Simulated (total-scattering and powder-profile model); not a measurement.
# CaF₂ on a powder diffractometer, simulated

Fluorite (CaF₂), cubic, space group Fm3̄m (No. 225), a = 5.462 Å. The scan is simulated, not measured: kinematic lines for neutrons of 1.5402 Å (nuclear scattering alone), an instrument's peak width, crystallites of 60 nm, a background and counting noise; each point is the mean of four steps.

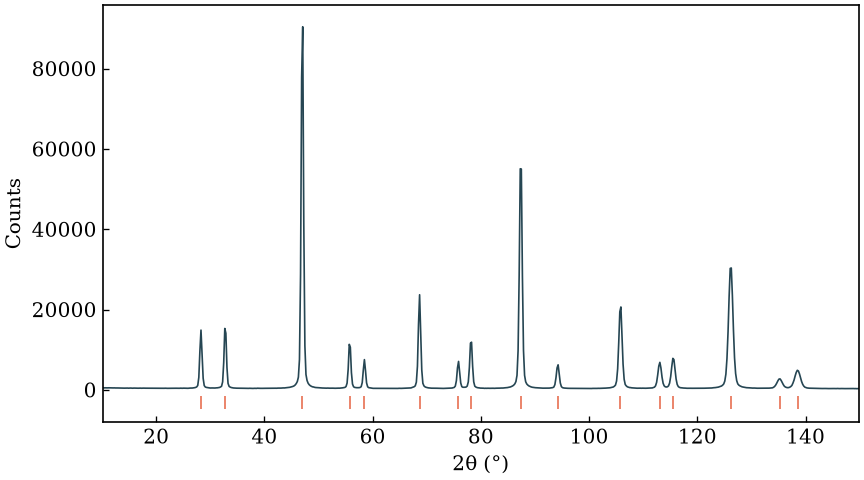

The ticks mark the lines that reach 0.4 % of the strongest; all 16 that reach 3 % of the strongest form maxima of their own. The highest peak, at 47.01°, is (220) with d = 1.931 Å.
